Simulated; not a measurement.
# Where V_Mg puts its levels in the gap of MgS (F-43m)

Charge states of V_Mg in MgS (F-43m), set against the band edges. Model: a cell of 54 host atoms with 1 Mg taken out.

Main program and level: unnamed code; place-levels on r2SCAN runs: charge-transition levels and formation energies with image-charge correction and potential alignment at the atomic sites; PAW set soft_1.

**1. Set-up**

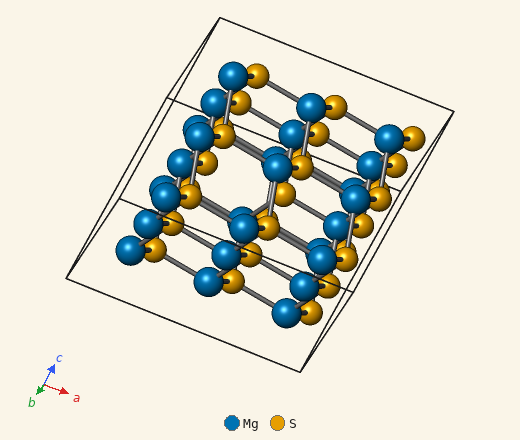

Start, viewed from a free direction; magnesium blue, sulfur orange.

The cell holds 53 atoms: 26 Mg and 27 S. Cell: a = 12.014 Å, b = 12.014 Å, c = 12.014 Å, α = 60.0°, β = 60.0°, γ = 60.0°. It derives from MgS (space group F-43m). Nearest the centre at fractional (0.333, 0.667, 0.667): S34 at 2.45 Å, S30 at 2.45 Å, S18 at 2.45 Å, S35 at 2.45 Å, Mg29 at 4.00 Å, Mg33 at 4.00 Å, Mg13 at 4.00 Å, Mg25 at 4.00 Å.

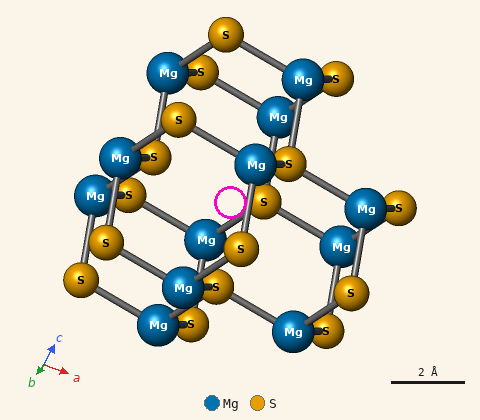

The atoms within 5 Å of the centre. A ring marks the centre wherever it is empty.

Structure file:

```xyz
53
Lattice="0.0000 8.4952 8.4952 8.4952 0.0000 8.4952 8.4952 8.4952 0.0000" Properties=species:S:1:pos:R:3 pbc="T T T"
Mg    0.0000    0.0000    0.0000
S     1.4159    1.4159    1.4159
Mg    2.8317    2.8317    0.0000
S     4.2476    4.2476    1.4159
Mg    5.6634    5.6634    0.0000
S     7.0793    7.0793    1.4159
Mg    2.8317    0.0000    2.8317
S     4.2476    1.4159    4.2476
Mg    5.6634    2.8317    2.8317
S     7.0793    4.2476    4.2476
Mg    8.4952    5.6634    2.8317
S     9.9110    7.0793    4.2476
Mg    5.6634    0.0000    5.6634
S     7.0793    1.4159    7.0793
Mg    8.4952    2.8317    5.6634
S     9.9110    4.2476    7.0793
Mg   11.3269    5.6634    5.6634
S    12.7427    7.0793    7.0793
Mg    0.0000    2.8317    2.8317
S     1.4159    4.2476    4.2476
Mg    2.8317    5.6634    2.8317
S     4.2476    7.0793    4.2476
Mg    5.6634    8.4952    2.8317
S     7.0793    9.9110    4.2476
Mg    2.8317    2.8317    5.6634
S     4.2476    4.2476    7.0793
Mg    5.6634    5.6634    5.6634
S     7.0793    7.0793    7.0793
Mg    8.4952    8.4952    5.6634
S     9.9110    9.9110    7.0793
Mg    5.6634    2.8317    8.4952
S     7.0793    4.2476    9.9110
Mg    8.4952    5.6634    8.4952
S     9.9110    7.0793    9.9110
S    12.7427    9.9110    9.9110
Mg    0.0000    5.6634    5.6634
S     1.4159    7.0793    7.0793
Mg    2.8317    8.4952    5.6634
S     4.2476    9.9110    7.0793
Mg    5.6634   11.3269    5.6634
S     7.0793   12.7427    7.0793
Mg    2.8317    5.6634    8.4952
S     4.2476    7.0793    9.9110
Mg    5.6634    8.4952    8.4952
S     7.0793    9.9110    9.9110
Mg    8.4952   11.3269    8.4952
S     9.9110   12.7427    9.9110
Mg    5.6634    5.6634   11.3269
S     7.0793    7.0793   12.7427
Mg    8.4952    8.4952   11.3269
S     9.9110    9.9110   12.7427
Mg   11.3269   11.3269   11.3269
S    12.7427   12.7427   12.7427
```

Screening for the image-charge correction: ε∞ = 4.14, ε0 = 6.73, computed on the host (DFPT, PBEsol, on the r2SCAN cell), and a cell off the functional's own equilibrium shifts the ionic part.

The cell's shortest repeat is 12.0 Å.

**2. Charge states**

Levels follow from differences of total energies between charge states, each relaxed by itself.

Each atom starts 0.05 Å or so off its site in a random direction: a symmetric start keeps its symmetry, and would miss off-centre moves and Jahn–Teller distortions. Forces are taken at one point at (¼, ¼, ¼). The cell holds 2 electrons more than the neutral one, with a uniform background that keeps it neutral on the whole.

The sampling was tested on the host first: at the k-points planned (1x1x1 shifted 0.25 0.25 0.25) its energy lies 0.020 eV an atom from the dense-mesh value, under the bound of 0.02 eV set for this test; that bounds the host's error, not the defect's.

One of the inputs; charge, spin and start change from state to state.

Input file qm2.relax/input.yaml:

```yaml
crystal:
  lattice:
    - [0.0, 2.83172021, 2.83172021]
    - [2.83172021, 0.0, 2.83172021]
    - [2.83172021, 2.83172021, 0.0]
  atoms:
    - { symbol: Mg, position: [0.0, 0.0, 0.0] }
    - { symbol: S, position: [0.25, 0.25, 0.25] }
  supercell: [3, 3, 3]
  defects: [{ vacancy: 34 }]
total_charge: -2
basis:
  ecutwfc: 500
  xc_grid: 2
hamiltonian:
  xc: r2scan
  pseudopotentials: { kind: paw, paw: { folder: soft_1 } }
kpoints:
  mp_grid: { grid: [1, 1, 1], shift: [0.25, 0.25, 0.25] }
scf:
  occupations: { method: fixed }
  max_iter: 60
output:
  forces: true
  charged_corrections: { epsilon: 4.14, static_epsilon: 6.73 }
relax:
  f_tol: 0.02
  max_steps: 80
  random_displacement: { amplitude: 0.05, seed: 4848 }
checkpoint:
  write: "../qm2.relax.run"
  compress: false
  write_wavefunctions: true
  write_every: 100000
```

Launch:

```console
dft run input.yaml --threads 4 --pin off --max-ram 15073MiB --backend cpu --events-out ev --progress --plain --runs-dir out
```

Defect states can disperse in a cell of this size, so the energy is taken again at a 2×2×2 shifted mesh, on the relaxed structure.

The run of this state that the levels use, under r2SCAN:

Input file qm2.point/input.yaml:

```yaml
crystal:
  checkpoint: "../qm2.relax.run"
  host: checkpoint
total_charge: -2
basis:
  ecutwfc: 500
  xc_grid: 2
hamiltonian:
  xc: r2scan
  pseudopotentials: { kind: paw, paw: { folder: soft_1 } }
kpoints:
  mp_grid: { grid: [2, 2, 2], shift: [0.5, 0.5, 0.5] }
scf:
  occupations: { method: fermi_dirac, width: 0.01 }
  max_iter: 60
output:
  forces: true
  eigenvalues: true
  charged_corrections:
    epsilon: 4.14
    static_epsilon: 6.73
    defect_position: [0.333333, 0.666667, 0.666667]
  eigenstates: { localisation: true }
  populations: true
checkpoint:
  read: "../qm2.relax.run"
  write: "../qm2.point.run"
  compress: false
  write_wavefunctions: false
  write_every: 100000
```

Relaxations under r2SCAN at one point at (¼, ¼, ¼); times on 4 threads of Arm Neoverse V2, shared host:

```csv
charge,moment (μB),occupations,outcome,steps,largest displacement against the far atoms (Å),time
−2,0,fixed,converged,4,0.09,89 s
−1,1,fixed,not converged,-,-,2.9 min
−1,1,fermi-dirac,converged,6,0.13,9.7 min
0,0,fixed,not converged,-,-,81 s
0,0,fermi-dirac,converged,6,0.30,4.3 min
0,2,fixed,converged,11,0.24,14 min
+1,1,fixed,converged,7,0.40,8 min
+1,3,fixed,converged,5,0.34,5.3 min
```

Single points under r2SCAN at a 2×2×2 shifted mesh; times on 4 threads of Arm Neoverse V2, shared host:

```csv
charge,moment (μB),occupations,outcome,time
−2,0,fermi-dirac,converged,2 min
−1,1,fermi-dirac,converged,6.6 min
0,0,fermi-dirac,converged,3.3 min
0,2,fermi-dirac,converged,7.4 min
+1,1,fermi-dirac,converged,6.4 min
+1,3,fermi-dirac,converged,6.2 min
```

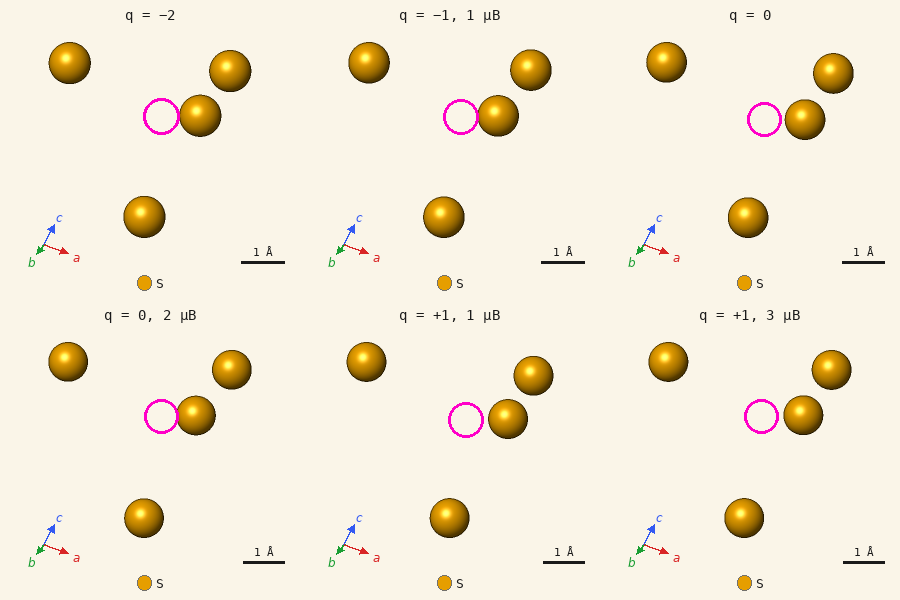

The structures near the centre after relaxation with r2SCAN, by charge. A ring marks the centre wherever it is empty. Bonds to atoms that aren't drawn are left out.

Distances (Å) from the ideal centre to the nearest atoms after relaxation with r2SCAN:

| charge | moment (μB) | 1. | 2. | 3. | 4. | 5. | 6. |
| --- | --- | --- | --- | --- | --- | --- | --- |
| −2 | 0 | S 2.45 | S 2.47 | S 2.48 | S 2.48 | Mg 3.92 | Mg 3.93 |
| −1 | 1 | S 2.41 | S 2.53 | S 2.53 | S 2.58 | Mg 3.93 | Mg 3.93 |
| 0 | 0 | S 2.51 | S 2.53 | S 2.55 | S 2.75 | Mg 3.97 | Mg 3.97 |
| 0 | 2 | S 2.30 | S 2.67 | S 2.69 | S 2.69 | Mg 3.90 | Mg 3.90 |
| +1 | 1 | S 2.56 | S 2.57 | S 2.79 | S 2.85 | Mg 4.01 | Mg 4.01 |
| +1 | 3 | S 2.66 | S 2.66 | S 2.67 | S 2.79 | Mg 4.04 | Mg 4.04 |

**3. Placing the levels, r2SCAN**

A charged cell interacts with its images and the background, and its potential has another zero than the host's. place-levels removes the first by a point-charge model, screened by the static dielectric constant since the ions have relaxed around the charge, and the second by comparing potentials at atoms far from the defect.

The host is a run of the defect-free crystal in the same cutoffs, grids and k-points, so that basis and sampling errors cancel in part in the differences. The host is run in a cell of 2 atoms on a matching mesh. Its band edges are searched through the zone by a band path, so the gap is smaller than, or equal to, that on the mesh. Chemical potentials are energies per atom of Mg (hcp), run with the same functional and cutoff.

Input file levels.point.yaml:

```yaml
host:
  run: host.point.run
states: [qm2.point.run, qm1_M1.point.run, q0.point.run, q0_M2.point.run, qp1_M1.point.run, qp1_M3.point.run]
geometry_from:
  qm2.point.run: qm2.relax.run
  qm1_M1.point.run: qm1_M1.relax_smeared.run
  q0.point.run: q0.relax_smeared.run
  q0_M2.point.run: q0_M2.relax.run
  qp1_M1.point.run: qp1_M1.relax.run
  qp1_M3.point.run: qp1_M3.relax.run
  host.point.run: host.relax.run
chemical_potentials:
  Mg:
    energy: -1926.407918
    dataset: "<sha256 of the dataset>"
epsilon: 4.14
static_epsilon: 6.73
vertical:
  - { from: qm2.point.run, to: qm2.point_neutral.run }
  - { from: qm1_M1.point.run, to: qm1_M1.point_neutral.run }
  - { from: qp1_M1.point.run, to: qp1_M1.point_neutral.run }
  - { from: qp1_M3.point.run, to: qp1_M3.point_neutral.run }
```

Launch:

```console
dft place-levels levels.point.yaml -- --threads 4 --pin off --max-ram 15073MiB
```

Numbers of over 12 decimals in the logs are rounded to 6 here.

The log of the run:

```text
[... repeated set-up lines and file paths are left out, and long positions are rounded to six places ...]
(+1/0) 0.273 eV above the valence edge, 3.869 eV under the conduction edge
(0/-1) 0.954 eV above the valence edge, 3.189 eV under the conduction edge
(-1/-2) 1.678 eV above the valence edge, 2.465 eV under the conduction edge
formation energy of charge +1: +6.448 eV with the Fermi level at the valence edge
formation energy of charge 0: +6.721 eV with the Fermi level at the valence edge
formation energy of charge -1: +7.675 eV with the Fermi level at the valence edge
formation energy of charge -2: +9.353 eV with the Fermi level at the valence edge
vertical -2 to 0: no energy, since no alignment is typed
  the change from vertical[0].from (qm2.point.run) to vertical[0].to (qm2.point_neutral.run): by its potential at epsilon 4.14 it stands at 0.404 0.738 0.738, with an rms radius of about 2.9 Å (1.7 1.6 1.7 Å across the planes of the cell's vectors); [...]
vertical -1 to 0: no energy, since no alignment is typed
  the change from vertical[1].from (qm1_M1.point.run) to vertical[1].to (qm1_M1.point_neutral.run): by its potential at epsilon 4.14 it stands at 0.421 0.758 0.754, with an rms radius of about 2.6 Å (1.5 1.5 1.5 Å across the planes of the cell's vectors); [...]
vertical +1 to 0: no energy, since no alignment is typed
  the change from vertical[2].from (qp1_M1.point.run) to vertical[2].to (qp1_M1.point_neutral.run): by its potential at epsilon 4.14 it stands at 0.358 0.739 0.737, with an rms radius of about 1.7 Å (1.4 0.7 0.7 Å across the planes of the cell's vectors); [...]
vertical +1 to 0: no energy, since no alignment is typed
[...]
of states[3] (q0_M2.point.run): its alignment with the host at atomic sites is doubtful: the mean over the far sites moves by -0.0597 eV from their farther parts to their nearer, more than 0.05 eV. [...]
  of states[1] (qm1_M1.point.run): its alignment with the host at atomic sites is doubtful: the mean over the far sites moves by +0.0502 eV from their farther parts to their nearer, more than 0.05 eV. [...]
  of states[0] (qm2.point.run): it parts from the run that its charge is read beside by 2 carriers, of which the mean alone is read, by its potential at epsilon 4.14, taken for that of held ions (one typed too small widens it): that is narrow, but one of them [...]
  of states[4] (qp1_M1.point.run): its alignment with the host at atomic sites is doubtful: the mean over the far sites moves by -0.1531 eV from their farther parts to their nearer, more than 0.05 eV. [...]
  of states[2] (q0.point.run): its alignment with the host at atomic sites is doubtful: the mean over the far sites moves by -0.1019 eV from their farther parts to their nearer, more than 0.05 eV. [...]
  of vertical[0].from (qm2.point.run): it parts from the run that its charge is read beside by 2 carriers, of which the mean alone is read, by its potential at epsilon 4.14, taken for that of held ions (one typed too small widens it): that is narrow, but one [...]
  vertical[0].to (qm2.point_neutral.run): levels filled in part (TS 0.025 eV): its energy is of no whole electron's
  vertical[1].from (qm1_M1.point.run): levels filled in part (TS 0.010 eV): its energy is of no whole electron's
  of vertical[1].from (qm1_M1.point.run): stability_check_not_made
  vertical[1].to (qm1_M1.point_neutral.run): levels filled in part (TS 0.024 eV): its energy is of no whole electron's
  of vertical[2].from (qp1_M1.point.run): stability_check_not_made
  vertical[2].to (qp1_M1.point_neutral.run): levels filled in part (TS 0.024 eV): its energy is of no whole electron's
  of vertical[3].from (qp1_M3.point.run): stability_check_not_made
  vertical[3].to (qp1_M3.point_neutral.run): levels filled in part (TS 0.024 eV): its energy is of no whole electron's
```

Run time: 0.52 s. Hardware: 4 threads of Arm Neoverse V2, shared host.

Levels between the charges placed, in eV above the valence top:

|  | gap (eV) | (+1/0) | (0/−1) | (−1/−2) |
| --- | --- | --- | --- | --- |
| r2SCAN | 4.14 | 0.27 | 0.95 | 1.68 |

Corrections by state:

```
charge  moment (μB)  image terms and alignment (eV)  band filling (eV)  ε used  over the lowest of its charge, as the program ranks them, band filling apart (eV)
    +1          3.0                           0.023                  -    6.73                                                                              0.000
     0          2.0                           0.000                  -       -                                                                              0.000
    −1          1.0                           0.485                  -    6.73                                                                              0.000
    −2          0.0                           1.491                  -    6.73                                                                              0.000
    +1          1.0                           0.024                  -    6.73                                                                              0.058
     0          0.0                           0.000                  -       -                                                                              0.328
```

The charged structures listed were also run neutral, and place-levels reads from each pair, by the potential or the spins, how wide the charge is by which they differ; that can be the carrier of either run.

| charge | rms radius (Å) | spread where it is widest against the cell (Å) | wide from (Å) | reading |
| --- | --- | --- | --- | --- |
| +1 | 1.7 | 0.99 | 1.70 | narrow |
| −1 | 2.6 | 1.54 | 1.70 | narrow |
| −2 | 2.9 | 1.65 | 1.70 | narrow |

The neutral runs of these pairs need not share the spin of the lowest neutral state, and very wide values only mean spread over the cell.

From the program's caveats on the states, each cut to its opening words:

- charge +1 (3 μB): its alignment with the host at atomic sites is doubtful: the mean over the far sites moves by -0.1528 eV from their farther parts to their nearer, more than [...]
- charge +1 (3 μB), 0 (2 μB), −1 (1 μB), +1 (1 μB): flagged: stability check not made
- charge 0 (2 μB): its alignment with the host at atomic sites is doubtful: the mean over the far sites moves by -0.0597 eV from their farther parts to their nearer, more than [...]
- charge −1 (1 μB): its alignment with the host at atomic sites is doubtful: the mean over the far sites moves by +0.0502 eV from their farther parts to their nearer, more than [...]
- charge −2: it parts from the run that its charge is read beside by 2 carriers, of which the mean alone is read, by its potential at epsilon 4.14, taken for that of held [...]
- charge −2: its alignment with the host at atomic sites is doubtful: the mean over the far sites moves by +0.1540 eV from their farther parts to their nearer, more than [...]
- charge +1 (1 μB): its alignment with the host at atomic sites is doubtful: the mean over the far sites moves by -0.1531 eV from their farther parts to their nearer, more than [...]
- charge 0: its alignment with the host at atomic sites is doubtful: the mean over the far sites moves by -0.1019 eV from their farther parts to their nearer, more than [...]

The host's formation energy from the elements is -1.647 eV per atom; it sets how far the chemical potentials can move.

Limit set by the element alone; other compounds of these elements are not counted. Chemical potentials from the elements' reference states: Mg 0.00 eV, S -3.29 eV. Formation energies (Mg-rich), with the Fermi level at the valence top and at the conduction bottom (gap 4.14 eV):

```
charge  at valence top (eV)  at conduction bottom (eV)  correction included (eV)
    +1                 6.45                      10.59                      0.02
     0                 6.72                       6.72                      0.00
    −1                 7.68                       3.53                      0.49
    −2                 9.35                       1.07                      1.49
```

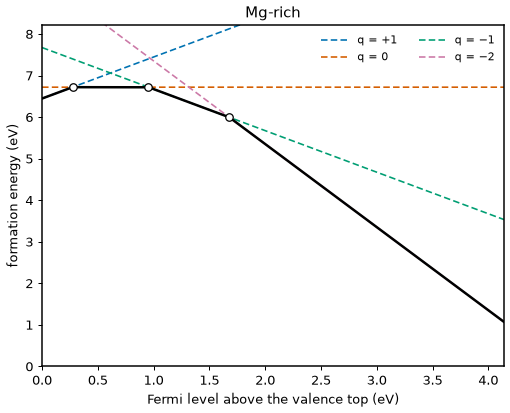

Formation energy against Fermi level; the thick line follows the lowest charge state and circles mark the transition levels.

Limit set by the element alone; other compounds of these elements are not counted. Chemical potentials from the elements' reference states: S 0.00 eV, Mg -3.29 eV. Formation energy by charge state (S-rich; gap 4.14 eV):

| charge | at valence top (eV) | at conduction bottom (eV) | correction included (eV) |
| --- | --- | --- | --- |
| +1 | 3.15 | 7.30 | 0.02 |
| 0 | 3.43 | 3.43 | 0.00 |
| −1 | 4.38 | 0.24 | 0.49 |
| −2 | 6.06 | -2.23 | 1.49 |

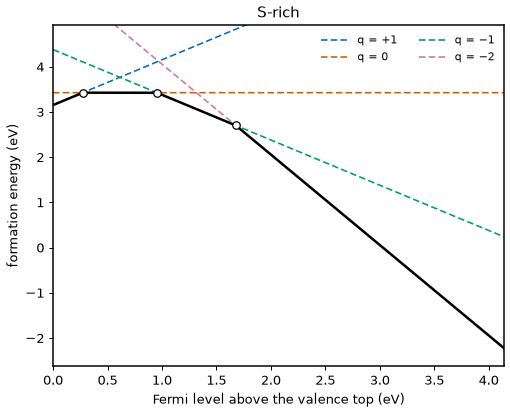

Formation energy against Fermi level; the thick line follows the lowest charge state and circles mark the transition levels.

**4. Results**

```yaml
gap_of_the_host: 4.14 eV (r2SCAN)
level_plus_1_over_0: 0.27 eV above the valence top
level_0_minus_1: 0.95 eV above the valence top
level_minus_1_minus_2: 1.68 eV above the valence top
lowest_of_the_charges_placed_just_above_the_valence_top_0p02_ev: +1
lowest_of_the_charges_placed_just_below_the_conduction_bottom_0p02_ev: −2
lowest_formation_energy_at_mid_gap_of_the_charges_run_mg_rich: 5.21 eV
lowest_formation_energy_at_mid_gap_of_the_charges_run_s_rich: 1.92 eV
```

In words: Of the charges placed (−2, −1, 0 and +1), the lowest changes at 0.27 eV (+1/0), 0.95 eV (0/−1) and 1.68 eV (−1/−2) above the valence top, in a gap of 4.14 eV. Charges above +1 and below −2 were not placed, so these runs say nothing of levels that involve them. States placed: +1 at 3 μB and 1 μB; 0 at 2 μB and 0 μB; −1 at 1 μB; −2 at 0 μB. Other spin states or structures, where not listed, weren't placed. The program doubts the alignment of potentials for at least one state, a sign that the cell is small. Limits: r2SCAN makes the gap too small and tends to spread out bound carriers; force components of up to 0.22 eV/Å remain in a run at the final settings.

[Logs are printed without paths, hosts, clocks, repeated set-up lines and the standing remarks that a program may print on its own settings, such as how far it seeks lower states.]

[Hosts, paths, dates, database ids (printed as entryN), source tags and the programs' standing remarks are cut or masked in the printed files.]

[Where a table of states has a column of steps, it counts the stored structures, which are thinned; the runs took as many ionic steps or more.]

[A defect's name tells the site on which it was built; relaxed atoms can leave that site.]

[For some hosts the program warned that the k-mesh of the response run may be too coarse for force constants and the static dielectric constant; such warnings are not shown here.]
